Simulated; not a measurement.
# Phonon dispersion of ZrB₂

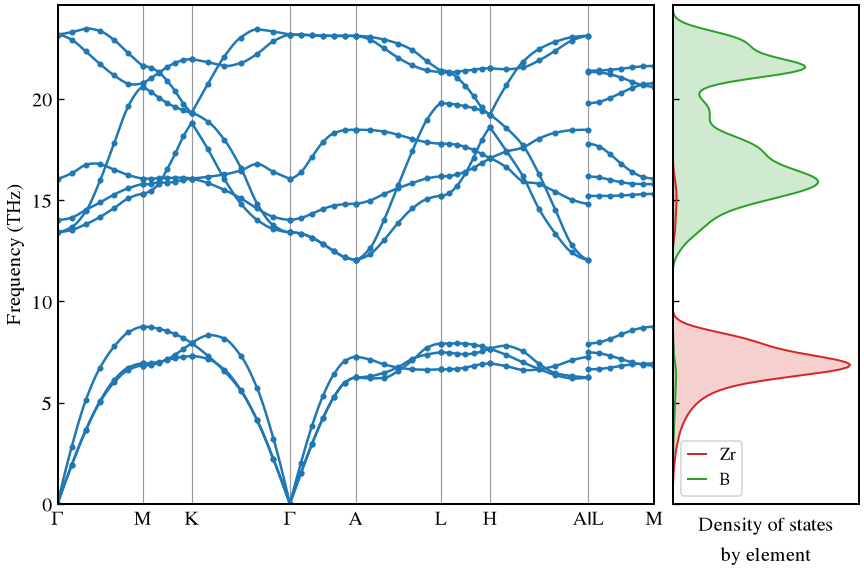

ZrB₂ in the hexagonal space group P6/mmm, a = 3.172 Å and c = 3.542 Å. The phonons were computed with PBE by density-functional perturbation theory on 6 × 6 × 4 wavevectors, at the computed lattice constants. The density of states beside it is slightly smoothed. Dots mark the points of the path between which the lines are smooth curves.

The highest frequency on these lines is 23.46 THz, between Γ and M, about 33 % of the way from Γ. A gap from 8.75 to 12.06 THz parts the acoustic from the optical branches. Under the gap Zr carries about 95 % of the kinetic energy, over it B carries nearly 100 %. Half of the modes lie below 15.77 THz. Along Γ–A, for example, the two lowest branches coincide: they are the transverse acoustic pair, which reaches 6.24 THz at A.

The run (DFPT phonons and electron-phonon coupling, PBE, ZrB2, 3 atoms, k-mesh 12×12×12, cutoff 420 eV, q-mesh 6×6×4, dense mesh 24×24×16) took 2.1 min on 1 × NVIDIA GB200 (shared by up to 2 runs) with 16 threads of Arm Neoverse V2, shared host.
